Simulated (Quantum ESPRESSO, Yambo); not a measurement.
# TiO2 (Rutile): G0W0 with Yambo, start to end, part 3 of 3

Aim: the G0W0 gap of TiO2 (Rutile) on PBE, step by step.

Quantum ESPRESSO 7.5 and Yambo 5.3.0; PBE and many-body steps on it, plane waves. Known limits of the many-body steps: not at the basis limit.

So far. Step 3 (Bands along the symmetry lines): The gap is 1.917 eV, as in the run before at this level. Step 4 (Empty states on the mesh, 4×4×6 mesh, 115 bands): On this mesh the gap is 1.917 eV.

## (6) Screening and self-energy, 4×4×6 mesh, 115 bands, screening to 122.5 eV

Now the one-shot GW correction: screening in the RPA, then the self-energy of the levels asked for.

This step: G0W0 on PBE, plane waves, norm-conserving pseudopotentials.

The input, gw1.in:

```
HF_and_locXC
gw0
dyson
ppa
em1d
rim_cut
RandQpts= 1000000
RandGvec= 1 RL
EXXRLvcs= 76 Ry
VXCRLvcs= 304 Ry
Chimod= "HARTREE"
% BndsRnXp
 1 | 115 |
%
NGsBlkXp= 9 Ry
% LongDrXp
 1 | 1 | 1 |
%
% GbndRnge
 1 | 115 |
%
DysSolver= "n"
ExtendOut
PPAPntXp= 27.21138 eV
% QPkrange
 1 | 1 | 23 | 26 |
%
```

Command:

```console
$ OMP_NUM_THREADS=1 mpirun -n 4 yambo -F gw1.in -J gw1 -C gw1 > gw1.log
```

The program printed:

```text
 Yambo, version 5.3.0

 [02] CORE Variables Setup
 =========================

  [... cell, symmetries and grids as in the set-up ...]

  [02.05] Energies & Occupations
  ==============================

  [X] === General ===
  [X] Electronic Temperature                        :  0.000000  0.000000 [eV K]
  [X] Bosonic    Temperature                        :  0.000000  0.000000 [eV K]
  [X] Finite Temperature mode                       : no
  [X] El. density                                   :  0.76964E+24 [cm-3]
  [X] Fermi Level                                   :  9.160422 [eV]

  [X] === Gaps and Widths ===
  [X] Conduction Band Min                           :  1.916629 [eV]
  [X] Valence Band Max                              :  0.000000 [eV]
  [X] Filled Bands                                  :  24
  [X] Empty Bands                                   :   25  115
  [X] Direct Gap                                    :  1.916629 [eV]
  [X] Direct Gap localized at k                     :  1
  [X] Indirect Gap                                  :  1.916629 [eV]
  [X] Indirect Gap between kpts                     :  1  1
  [X] Last valence band width                       :  1.613132 [eV]
  [X] 1st conduction band width                     :  1.090840 [eV]

 [03] Transferred momenta grid and indexing
 ==========================================

 IBZ Q-points                                      :  28
 BZ  Q-points                                      :   96

 K/Q-points units:
 rlu = crystal or reduced units; cc = cartesian coordinates; iku = interal k-units

 Q [ 1]         [rlu]:  0.000000  0.000000  0.000000
 Q [ 2]         [rlu]:  0.000000  0.000000  0.166667
 Q [ 3]         [rlu]:  0.000000  0.000000  0.333333
 Q [ 4]         [rlu]:  0.000000  0.000000 -0.500000
 Q [ 5]         [rlu]:  0.000000  0.250000  0.000000
 Q [ 6]         [rlu]:  0.000000  0.250000  0.166667
 Q [ 7]         [rlu]:  0.000000  0.250000  0.333333
 Q [ 8]         [rlu]:  0.000000  0.250000 -0.500000
 Q [ 9]         [rlu]:  0.000000 -0.500000  0.000000
 Q [10]         [rlu]:  0.000000 -0.500000  0.166667
     [... 16 further rows ...]
 Q [27]         [rlu]: -0.250000  0.250000 -0.333333
 Q [28]         [rlu]: -0.250000  0.250000  0.500000

 [04] Coloumb potential Random Integration (RIM)
 ===============================================

  [04.01] RIM initialization
  ==========================

  * Diagonal components only detected *

  8 x (sBL volume)        :  0.049115 [a.u.]
  sBZ random points       :  1000000
  Points outside the sBZ  :   7992674
  RL volume               :  0.589375 [a.u.]
  Integrated volume       :  0.589915 [a.u.]

  [04.02] RIM integrals
  =====================

  Gamma point sphere radius             :  0.066428 [a.u.]
  Points outside the sphere             :   799783
  [Int_sBZ(q=0) 1/q^2]*(Vol_sBZ)^(-1/3) =:  7.677029
                                 should be <:  7.795600

  Summary of Coulomb integrals for non-metallic bands |Q|[au] RIM/Bare

  Q [1] 0.100000E-4 0.984790 * Q [5] 0.181009 1.043104
  Q [2] 0.187378 1.065409 * Q [25] 0.255985 1.045688
  Q [13] 0.255985 1.045781 * Q [6] 0.260528 1.051772
  Q [26] 0.317237 1.034933 * Q [14] 0.317237 1.036010
  Q [9] 0.362018 1.018051 * Q [3] 0.374757 1.023161
  Q [17] 0.404748 1.016534 * Q [10] 0.407637 1.017887
  Q [7] 0.416181 1.019845 * Q [18] 0.446018 1.015563
  Q [15] 0.453841 1.017069 * Q [27] 0.453841 1.016148
  Q [21] 0.511971 1.011276 * Q [11] 0.521056 1.012664
  Q [22] 0.545183 1.010633 * Q [19] 0.551601 1.011359
  Q [4] 0.562135 1.010553 * Q [8] 0.590559 1.009615
  Q [28] 0.617677 1.009626 * Q [16] 0.617677 1.008790
  Q [23] 0.634474 1.008620 * Q [12] 0.668620 1.007716
  Q [20] 0.692689 1.007148 * Q [24] 0.760336 1.006109

 [05] Dipoles
 ============

  [05.01] Setup: observables and procedures
  =========================================

  [WARNING] [x,Vnl] slows the Dipoles computation. To neglect it rename the ns.kb_pp file

 [06] Dynamic Dielectric Matrix (PPA)
 ====================================

 [WR./gw1//ndb.pp]---------------------------------------------------------------
  Brillouin Zone Q/K grids (IBZ/BZ)                :   28   96   28   96
  RL vectors                                       :   6025 [WF]
  Coulomb cutoff potential                         : none
  Electronic Temperature                           :  0.000000 [K]
  Bosonic    Temperature                           :  0.000000 [K]
  PPA    diel. fun.  energies                      : Perdew, Burke & Ernzerhof(X)+Perdew, Burke & Ernzerhof(C)
  wavefunctions                                    : Perdew, Burke & Ernzerhof(X)+Perdew, Burke & Ernzerhof(C)
  Global Gauge                                     : length
  X matrix size                                    :  197
  X band range                                     :    1  115
  X e/h energy range                               : -1.000000 -1.000000 [eV]
  X Time ordering                                  : R
  X Hxc Kernel                                     : HARTREE
  X Drude frequency                                :  0.000000  0.000000
  X poles                                          :  100.0000 [o/o]
  RL vectors in the sum                            :   6025
  [r,Vnl] included                                 : yes
  Field direction                                  :  0.577350E-5  0.577350E-5  0.577350E-5
  BZ energy Double Grid                            : no
  BZ energy DbGd points                            : 0
  BZ Q point size factor                           : -1.000000
  X Optical Averaged directions                    : none

 [07] Local Exchange-Correlation + Non-Local Fock
 ================================================

 [VXC] Plane waves :   37691
 [EXS] Plane waves :   4695

 QP @ state[ 1 ] K range:  1  1
 QP @ state[ 1 ] b range:  23  26

 [xc] Functional : Perdew, Burke & Ernzerhof(X)+Perdew, Burke & Ernzerhof(C)
 [xc] LIBXC used to calculate xc functional
  PP Number of Atomic Species                      :  2
  NLCC RL compoments                               :   37691
  PP Number of Atomic Species                      :  2
  NLCC RL compoments                               :   37691

 [xc] E_xc :  -28.60621 [Ha]
      E_xc :  -57.21243 [Ry]

  Local XC kind (lXC) : Perdew, Burke & Ernzerhof(X)+Perdew, Burke & Ernzerhof(C)
  Non-Local XC kind (nlXC) : Hartree-Fock

  Corrections @ K [1] :  [eV]
 <23|nlXC|23> = -25.15177 -0.10599E-17 <23|lXC|23> = -20.67068  0.000000
 <24|nlXC|24> = -25.10642 -0.43439E-17 <24|lXC|24> = -20.44719  0.37763E-15
 <25|nlXC|25> = -12.15189 -0.79727E-18 <25|lXC|25> = -20.15407 -0.14161E-15
 <26|nlXC|26> = -12.10937  0.22235E-18 <26|lXC|26> = -19.78078  0.18882E-15

 [08] Dyson equation: Newton solver
 ==================================

  [08.01] G0W0 (W PPA)
  ====================

  [  GW  ] Bands range     :    1  115
  [GW/PPA] G damping       :  0.100000 [eV]

  QP @ state[ 1 ] K range:  1  1
  QP @ state[ 1 ] b range:  23  26

   Sc/G bands                                       :    1  115
   Sc/G damping                                     :  0.100000 ev
   Sc bands terminator                              : no
   Sx RL components                                 :   4695

   QP @ state[ 1 ] K range                          :  1  1
   QP @ state[ 1 ] b range                          :  23  26
   GF energies kind                                 : Perdew, Burke & Ernzerhof(X)+Perdew, Burke & Ernzerhof(C)
   GF WF`s kind                                     : Perdew, Burke & Ernzerhof(X)+Perdew, Burke & Ernzerhof(C)
   Xs energies kind                                 : Perdew, Burke & Ernzerhof(X)+Perdew, Burke & Ernzerhof(C)
   Xs WF`s kind                                     : Perdew, Burke & Ernzerhof(X)+Perdew, Burke & Ernzerhof(C)

 [11] Game Over & Game summary
```

This step gave:

```yaml
g0w0_gap_on_the_points_computed: 3.356 eV
starting_gap_on_the_mesh: 1.917 eV
k_of_the_valence_top: 0, 0, 0
k_of_the_conduction_bottom: 0, 0, 0
least_direct_g0w0_gap_on_the_computed_points: 3.356 eV
z_at_the_valence_top: 0.7597
z_at_the_conduction_bottom: 0.7720
```

The gap on the mesh goes from 1.92 eV to 3.36 eV, a correction of +1.44 eV.

Limits: finite bands, cutoff and mesh. v1 is the top filled band, c1 the lowest empty one. Levels before and after the correction, in eV, zero at the valence-band top of each column:

|  | conduction bottom | valence top |
| --- | --- | --- |
| Kohn-Sham | 1.92 | 0.00 |
| G0W0 | 3.36 | 0.00 |

|  | level | energy (eV) |
| --- | --- | --- |
| Kohn-Sham | Γ v2 | -0.452 |
| Kohn-Sham | Γ v1 | 0.000 |
| Kohn-Sham | Γ c1 | 1.917 |
| Kohn-Sham | Γ c2 | 2.219 |
| G0W0 | Γ v2 | -0.474 |
| G0W0 | Γ v1 | 0.000 |
| G0W0 | Γ c1 | 3.356 |
| G0W0 | Γ c2 | 3.582 |

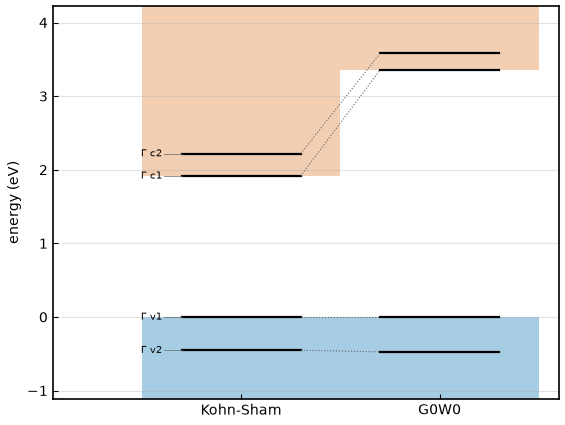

Levels before and after the correction. Shaded: valence and conduction bands.

## (7) Where the time went

Times are wall times on the hardware named with each run, good to a factor of about two.

| step | time | memory (GiB) |
| --- | --- | --- |
| ground state | 36 s | 0.37 |
| bands along the symmetry lines | 12 s | 0.27 |
| empty states on the mesh | 30 s | 0.4 |

## (8) What came out

```yaml
pbe_gap: 1.92 eV, direct
g0w0_gap_on_the_mesh: 3.36 eV
gw_settings: 4×4×6 mesh, 115 bands, screening to 122.5 eV, Godby-Needs plasmon pole
known_limits: not at the basis limit
```

What this shows: G0W0 moves the gap on the mesh from 1.92 eV to 3.36 eV (+1.44 eV), with Z of 0.76 and 0.77 at the edges. Only 1 of the mesh's irreducible points was corrected, so a valley elsewhere could overtake. The dearest step here is «screening and self-energy». Against experiment, by G0W0@PBE: the direct gap of 3.36 eV lies +0.33 eV from the measured 3.03 eV (direct, 1.6 K, quoted 2020); the gap of 3.36 eV lies +0.08 eV from the measured 3.28 eV (optical, 2023); the gap of 3.36 eV lies +0.27 eV from the measured 3.09 ± 0.06 eV (indirect, on SiO2 (quartz particles), 2024); the gap of 3.36 eV lies +0.31 eV from the measured 3.05 eV (kind not stated, quoted 2021). An exciton line or allowed optical edge lies below the quasiparticle gap by the binding energy; a forbidden edge can push the onset above it. The calculation has static nuclei and no excitons; a measured gap holds zero-point and thermal motion, which mostly lowers it. Bands and cutoff are finite, so the gap is not at the basis limit. The miss can reach some tenths of an eV and take either sign; the mesh is an error of its own. In the G0W0 run levels were corrected at 1 k point alone, so a gap called «on the mesh» is the least over those, and an edge elsewhere would be missed.

[Paths, hosts, dates, memory and timing lines, banners, echoed tables and standing remarks are left out of the program output.]

[Logs are printed without paths, hosts, clocks, repeated set-up lines and the standing remarks that a program may print on its own settings, such as how far it seeks lower states.]

[Runs of the session that timed out or met a known fault of the program may be left out.]

[Hosts, paths, dates, database ids (printed as entryN), source tags and the programs' standing remarks are cut or masked in the printed files.]
